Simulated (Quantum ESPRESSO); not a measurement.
# Atoms in MnCoO₃

MnCoO₃ in the trigonal space group R3̄, a = 4.920 Å and c = 13.938 Å. The picture shows the structure after relaxing cell and atoms with PBE in Quantum ESPRESSO.

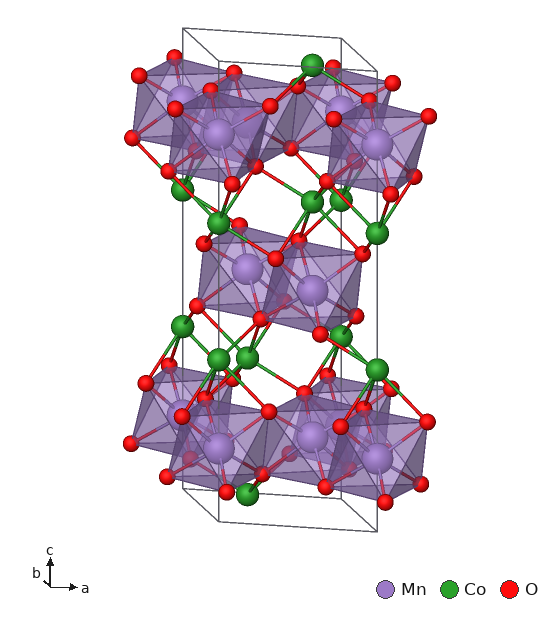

The Mn atoms sit inside the shaded polyhedra. Thin lines mark the conventional cell. Atoms beyond the cell are drawn where they complete the neighbours of those inside.

Each Mn has six O neighbours, 1.91–1.95 Å away, at the corners of a distorted octahedron. Around each Co lie six O, three at 2.00 Å and three at 2.14 Å. The MnO₆ octahedra share edges with one another. Each O is bound to two Co and two Mn. The bonds link all atoms into one three-dimensional net.

With 6 formula units in a cell of 292.2 Å³ the density is 5.52 g/cm³. Whether MnCoO₃ takes this structure at room conditions isn't tested here.

Run time: 27 min on 4 MPI ranks of Arm Neoverse V1, shared host (Quantum ESPRESSO's pw.x, cell relaxation, PBE, spin-polarised, MnCoO3, 10 atoms, k-mesh 6×6×6, cutoff 612.3 eV).

[This study's Quantum ESPRESSO runs used version 7.5.]
